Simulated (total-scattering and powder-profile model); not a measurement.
# BaFe₂S₄: the same powder, randomly packed and textured

BaFe₂S₄ (space group I422, No. 97), with a = 7.876 Å and c = 5.215 Å (computed by DFT). The lines were simulated for Cu Kα₁ radiation, once for crystallites that point in all directions alike and once for a sample with a preferred orientation. Lines that stand closer than their width are drawn as one, and each pattern is scaled to its own strongest.

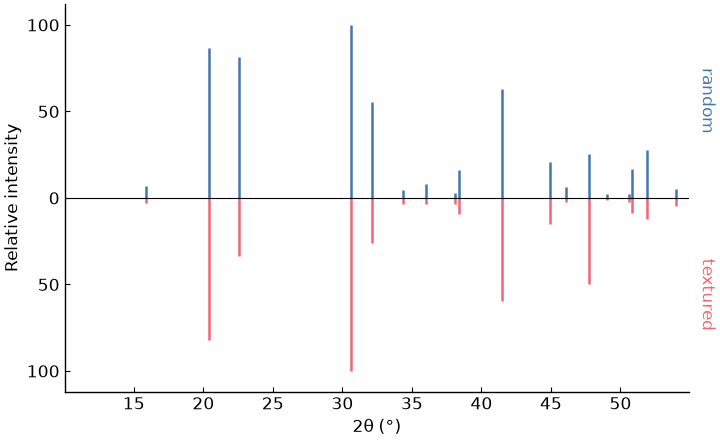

(200) at 22.6° changes most, from 81 % to 34 % of the strongest peak. The texture follows the March–Dollase function with parameter 0.5, under 1: crystallites lie mostly with (111) planes parallel to the sample's surface, as plates do, and reflections of planes near to them gain. Positions don't change, so such a pattern still fits the lattice but not the intensities that the structure alone would give. Whether BaFe₂S₄ takes this structure at room conditions isn't tested here.

Measured cost of a run of the study that this comes from (pymatgen, X-ray powder pattern, BaFe2S4): 0.71 s on 1 thread of AMD EPYC 9R45 (Zen 5), shared host.
